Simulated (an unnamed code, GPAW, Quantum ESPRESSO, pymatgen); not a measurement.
# HfV2: is the PBEsol cell converged?, part 2 of 2

A determination of HfV2 (Journal of the Less-Common Metals 15 13 1968; from the Crystallography Open Database) has the symmetry Fd-3m by its coordinates and, in the standard setting, a = 7.3980 Å; the temperature isn't stated. Of 2 other database entries left by a screen for date, conditions and known doubts (one for each paper, copies merged, outliers from papers on other subjects dropped), 2 agree within 0.3 % on the edges; their volumes differ by -0.5 to +0.6 %. The runs start from another database entry of the same phase, one of these (a = 7.3870 Å). The calculations give a static lattice, without the thermal and zero-point expansion that the measured cell holds, so a cell somewhat smaller than measured can be the better one. Before PBEsol is judged against this, how far do numerical settings and the program move its result?

Plane-wave DFT relaxations.

So far. Step 4 (PBEsol, cutoff 600 eV): PBEsol, cutoff 600 eV: volume error -7.1 %, against -7.1 % for PBEsol; the edges move by 0.00 % at most. Step 5 (PBEsol, k-mesh 10×10×10): PBEsol, k-mesh 10×10×10: volume error -7.1 %, against -7.1 % for PBEsol; the edges move by 0.00 % at most.

## 6. PBEsol, norm-conserving

Level of this step: DFT, PBEsol, plane waves, norm-conserving default files, scalar-relativistic, ferromagnetic start, cell and ions relaxed at zero pressure, no thermal or zero-point expansion (unnamed code).

Norm-conserving potentials replace PAW as a check on the core treatment; they need a much higher cutoff.

input.yaml

```yaml
crystal:
  lattice:
    - [0.0, 3.6935, 3.6935]
    - [3.6935, 0.0, 3.6935]
    - [3.6935, 3.6935, 0.0]
  atoms:
    - { symbol: Hf, position: [0.0, 0.0, 0.0] }
    - { symbol: Hf, position: [0.25, 0.25, 0.25] }
    - { symbol: V, position: [0.625, 0.625, 0.625], spin: 2.0 }
    - { symbol: V, position: [0.125, 0.625, 0.625], spin: 2.0 }
    - { symbol: V, position: [0.625, 0.625, 0.125], spin: 2.0 }
    - { symbol: V, position: [0.625, 0.125, 0.625], spin: 2.0 }
magnetization:
  spin_polarized: true
kpoints:
  mp_grid: { grid: [8, 8, 8] }
scf:
  occupations: { method: fermi_dirac, width: 0.05 }
hamiltonian:
  xc: pbesol
  pseudopotentials: { kind: nc }
relax:
  f_tol: 0.01
  max_steps: 60
  cell: { stress_tol: 0.02 }
output:
  forces: true
  stress: true
```

Started as:

```bash
dft run input.yaml --threads 4 --pin off --max-ram 10240MiB --backend cpu --events-out ev --progress --plain --runs-dir out
```

Numbers of over 12 decimals in the logs are rounded to 6 here.

Output:

```text
[...]
Crystal: 6 atoms, lattice volume = 100.773 Å³
Basis set: ecut = 1142.878222 eV, 8801 PW (Γ), exchange–correlation on 120×120×120 points (8 copies of the dense FFT grid, shifted against one another)
Bands: 51, of which v1, the nominal top of the filled ones, is band 38 counted from 1 (37 counted from 0)
Symmetry: 48 space group operations
[...]
cell:  # Å, volume = 94.2707 Å³
    - [0, 3.612287, 3.612287]
    - [3.612287, 0, 3.612287]
    - [3.612287, 3.612287, 0]
  atoms:
    - { symbol: Hf, position: [0, 0, 0] }
    - { symbol: Hf, position: [0.25, 0.25, 0.25] }
    - { symbol: V, position: [0.625, 0.625, 0.625] }
    - { symbol: V, position: [0.125, 0.625, 0.625] }
    - { symbol: V, position: [0.625, 0.625, 0.125] }
    - { symbol: V, position: [0.625, 0.125, 0.625] }
[key lines of the parts left out:]
SCF converged after 10 iterations
Magnetization: -0.0000 μB (38.0000 up, 38.0000 down)
Free energy (F): -11092.687991 eV
Fermi energy:    16.019121 eV
P = ⅓ Tr σ = -0.0065 GPa (-0.065 kbar)
```

Wall time 2.8 min (4 threads of Arm Neoverse V1, shared host); peak memory 1.3 GiB; 11 min of CPU time.

Conventional cell: a = 7.2246 Å (-2.34 %); volume 15.712 Å³ an atom; the starting moments died out.

PBEsol, norm-conserving: volume error -6.9 %, against -7.1 % for PBEsol; the edges move by 0.07 % at most.

## 7. PBEsol (QE, GBRV)

Another program, Quantum ESPRESSO, with other potentials tests how much of the PBEsol result belongs to the implementation.

pw.in

```
&control
  calculation = 'vc-relax'
  pseudo_dir = './'
  outdir = './tmp'
  disk_io = 'none'
  tstress = .true.
  tprnfor = .true.
  forc_conv_thr = 3.89e-04
  etot_conv_thr = 1.0e-4
  nstep = 60
/
&system
  ibrav = 0
  nat = 6
  ntyp = 2
  ecutwfc = 40
  ecutrho = 240
  occupations = 'smearing'
  smearing = 'fd'
  degauss = 0.00367
  nspin = 2
  starting_magnetization(2) = 0.40
/
&electrons
  conv_thr = 3.0e-08
  mixing_beta = 0.4
  electron_maxstep = 120
/
&ions
/
&cell
  press_conv_thr = 0.15
/
ATOMIC_SPECIES
  Hf 178.490 hf_pbesol_v1.uspp.F.UPF
  V 50.941 v_pbesol_v1.4.uspp.F.UPF
CELL_PARAMETERS angstrom
  0.00000000 3.69350000 3.69350000
  3.69350000 0.00000000 3.69350000
  3.69350000 3.69350000 0.00000000
ATOMIC_POSITIONS crystal
  Hf 0.00000000 0.00000000 0.00000000
  Hf 0.25000000 0.25000000 0.25000000
  V 0.62500000 0.62500000 0.62500000
  V 0.12500000 0.62500000 0.62500000
  V 0.62500000 0.62500000 0.12500000
  V 0.62500000 0.12500000 0.62500000
K_POINTS automatic
  8 8 8 0 0 0
```

Started as:

```bash
OMP_NUM_THREADS=1 mpirun -n 4 pw.x -nk 4 -in pw.in > pw.x.log
```

Output:

```text
Program PWSCF v.7.5 starts

     This program is part of the open-source Quantum ESPRESSO suite
     for quantum simulation of materials; please cite
         "P. Giannozzi et al., J. Phys.:Condens. Matter 21 395502 (2009);
         "P. Giannozzi et al., J. Phys.:Condens. Matter 29 465901 (2017);
         "P. Giannozzi et al., J. Chem. Phys. 152 154105 (2020);
          URL
[...]
-0.00000000  -0.00000609  -0.00000000           -0.00       -0.90       -0.00
  -0.00000000  -0.00000000  -0.00000609           -0.00       -0.00       -0.90

     Message from routine punch:
     Nothing written, as per user request (disk_io='none')

     [... timings left out ...]
=------------------------------------------------------------------------------=
   JOB DONE.
=------------------------------------------------------------------------------=
[key lines of the parts left out:]
!    total energy              =    -896.98601903 Ry
total magnetization       =     0.00 Bohr mag/cell
the Fermi energy is    16.1034 ev
convergence has been achieved in  26 iterations
```

Conventional cell: a = 7.2175 Å (-2.44 %); volume 15.666 Å³ an atom; the starting moments died out.

PBEsol (QE, GBRV): volume error -7.1 %, against -7.1 % for PBEsol; the edges move by 0.03 % at most.

## 8. PBEsol, at most 3 SCF cycles

The next run changes the settings shown in the input.

input.yaml, as its differences from that of step 6:

```diff
@@ -18,8 +18,9 @@
   occupations: { method: fermi_dirac, width: 0.05 }
+  max_iter: 3
 hamiltonian:
   xc: pbesol
-  pseudopotentials: { kind: nc }
+  pseudopotentials: { kind: paw, paw: { folder: soft_1 }, xc_functional: pbe }
 relax:
   f_tol: 0.01
-  max_steps: 60
+  max_steps: 30
   cell: { stress_tol: 0.02 }
```

Started as:

```bash
dft run input.yaml --threads 4 --pin off --max-ram 10240MiB --backend cpu --events-out ev --progress --plain --runs-dir out
```

Output:

```text
The last accepted step is kept in <dir> (removed where the run ends without a failure and the disk answers)
Engine: dft, aarch64-unknown-linux-gnu
Pseudopotentials: kind: paw
Pseudopotential: Hf, paw, valence charge 26, recommended cutoff 420 eV (normal), soft_1/Hf.paw
Pseudopotential: V, paw, valence charge 13, recommended cutoff 420 eV (normal), soft_1/V.paw
Functional definition: PBEsol
  exchange = pbesol_x
  correlation = pbesol_c
Crystal: 6 atoms, lattice volume = 100.773 Å³
Basis set: ecut = 420 eV, 1989 PW (Γ), exchange–correlation on 72×72×72 points (8 copies of the dense FFT grid, shifted against one another)
Bands: 68, of which v1, the nominal top of the filled ones, is band 52 counted from 1 (51 counted from 0)
Symmetry: 48 space group operations
Space group: Fd-3m (ITA 227), of the structure as read, at distance tolerance 4.7e-5 Å
Magnetic group: BNS 227.128 (UNI 1630), of the structure as read, at distance tolerance 4.7e-5 Å
k-points: 29 of 512
Non-local potential: Hf, projectors of the file, l = 0: 3, l = 1: 2, l = 2: 2, l = 3: 3
Non-local potential: V, projectors of the file, l = 0: 3, l = 1: 2, l = 2: 3, l = 3: 1
PAW form: soft (Blöchl's): semilocal exchange-correlation on the pseudo side does not see the compensation charge
PAW frozen core: Hf, regenerated for the run's functional, and the local potential with it (the file was generated under x = pbe(κ = 0.804, μ = 0.219515), c = pbe(β = 0.066725))
PAW frozen core: V, regenerated for the run's functional, and the local potential with it (the file was generated under x = pbe(κ = 0.804, μ = 0.219515), c = pbe(β = 0.066725))
PAW one-centre angular grid: Hf, 590 points (default); XC on 64 Gauss nodes
PAW one-centre angular grid: V, 590 points (default); XC on 64 Gauss nodes
Initial density: superposition of atomic densities (chi_scale 0.1, normalization cell)
Starting moments: Σ|m| = 8 μB on 4 of 6 sites
Initial wavefunctions: pseudopotential atomic-orbital guess
Functional: x = pbesol(κ = 0.804, μ = 0.123457), c = pbesol(β = 0.046)
SCF iter   1: F=—  HF=-42738.204618 eV  |F-HF|=—  |Δ(HF+E_count)|=         —  Δρ=7.11e-2 (↑7.11e-2 ↓3.20e-2)  dr2=4.50e0  dr2_m=1.90e0  M=4.968 μB ∫|m|=5.616 μB  β_m=0.30  ethr=3.10e-3  ⟨swp⟩=1.1  Hψ=15601  notcnv=0
Mixer restart at iter 1: flushing history
preconditioner: auto → Kerker (q_TF=auto, 2.743 Å⁻¹)  [metal: Δε(μ)=0.010 eV  Ē_g=12.400 eV  σ=0.050 eV  W_gap=0.05  n_scr=26 (ndim 8)  ℏωp=30.5 eV  f_vac=0.000  D(μ)=9.65/eV (n_scr^D=112)]
spin=Collinear: Kerker preconditioning applied to the charge; magnetization (m = ρ↑ − ρ↓) channel mixes plain (no charge-response kernel on spin).
SCF iter   2: F=—  HF=-42737.005917 eV  |F-HF|=—  |Δ(HF+E_count)|=    1.20e0  Δρ=4.49e-2 (↑4.49e-2 ↓3.05e-2)  dr2=2.58e0  dr2_m=1.02e0  M=4.865 μB ∫|m|=5.438 μB  β_m=0.58  ethr=3.10e-3  ⟨swp⟩=1.9  Hψ=10279  notcnv=0
SCF iter   3: F=—  HF=-42737.873348 eV  |F-HF|=—  |Δ(HF+E_count)|=   8.67e-1  Δρ=2.05e-2 (↑1.47e-2 ↓2.05e-2)  dr2=1.11e0  dr2_m=2.22e-1  M=4.278 μB ∫|m|=4.640 μB  β_m=0.79  ethr=2.49e-3  ⟨swp⟩=1.0  Hψ=9734  notcnv=0
Error: did not converge after 3 iterations: dr2 = 1.11e0 (threshold 1.00e-7), under the density mixer `msr1`, which `scf.mixing.algorithm: auto` chose by the deck's other keys (type `scf.mixing.algorithm: msr1` to keep it); raise `scf.max_iter`, which need not help a stalled SCF, or adjust the mixing (`scf.mixing`) or, under a smearing, its width (`scf.occupations.width`, in either direction: another width is another result); this SCF holds its density and magnetisation to the symmetry operations that it keeps, and cannot end on a state that breaks one of them: if the state sought breaks one, re-run with `crystal.symmetry.detect: [rest of the remark cut]
```

Wall time 3.9 s (4 threads); peak memory 0.64 GiB.

Reading the cycles: dr2 is the Hartree energy of the density residual (eV), the measure of convergence; HF is the Harris–Foulkes estimate of the energy, which meets the free energy F at convergence.

No converged result was reached; the numbers in the log don't describe the system.

The program's message: “Error: did not converge after 3 iterations: dr2 = 1.11e0 (threshold 1.00e-7), under the density mixer `msr1`, which `scf.mixing.algorithm: auto` chose by the deck's other keys (type `scf.mixing.algori …”

The fault put into the input: too few SCF iterations (max_iter = 3).

No self-consistent density was reached, so no force or stress could be trusted. The cure is the default iteration limit.

## 9. All runs together

```
                    run  Δa (%)  ΔV (%)  wall time
                 PBEsol   -2.41    -7.1       83 s
   PBEsol, k-mesh 6×6×6   -2.39    -7.0       37 s
  PBEsol, cutoff 600 eV   -2.41    -7.1       96 s
PBEsol, k-mesh 10×10×10   -2.41    -7.1    1.8 min
PBEsol, norm-conserving   -2.34    -6.9    2.8 min
      PBEsol (QE, GBRV)   -2.44    -7.1          –
```

The unnamed code times are on 4 threads of Arm Neoverse V1, shared host.

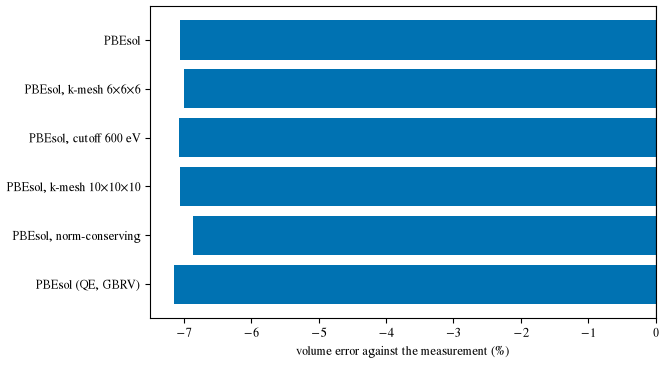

Volume error of each run; bars to the left are cells smaller than measured.

## 10. Outcome

```json
{
  "measured volume": "16.871 Å³ an atom",
  "PBEsol, base settings": "15.680 Å³ an atom (-7.1 %)",
  "range over the runs of the table": "-7.1 to -6.9 %"
}
```

What this shows: Among the runs of the table, settings and programs move the PBEsol volume by 0.2 points at most (PBEsol, norm-conserving) and single edges by 0.07 %, against a volume error of -7.1 % in the base run. A denser mesh and a higher cutoff move no edge by more than 0.01 %. Across programs and their potentials the volume differs by -0.1 points (PBEsol (QE, GBRV)); their own cutoffs and meshes weren't tested, so this compares set-ups and not programs. Thermal and zero-point motion add to the measured volume, from a few tenths of a percent in stiff or open networks to a few percent in soft salts, soft metals and crystals of the lightest elements. A static lattice lacks it, so the fair target lies below the measured volume, by an amount that wasn't calculated. The other entries differ from the reference by up to 0.6 % in volume. No run shown here has spin-orbit coupling, which can matter for elements this heavy. The series held 18 more runs that this account leaves out, of which 5 used unsound settings on purpose. Their results may lie outside the ranges given here.

[Logs are printed without paths, hosts, clocks, repeated set-up lines and the standing remarks that a program may print on its own settings, such as how far it seeks lower states.]

[Hosts, paths, dates, database ids (printed as entryN), source tags and the programs' standing remarks are cut or masked in the printed files.]

[Quantum ESPRESSO's closing line is left out.]
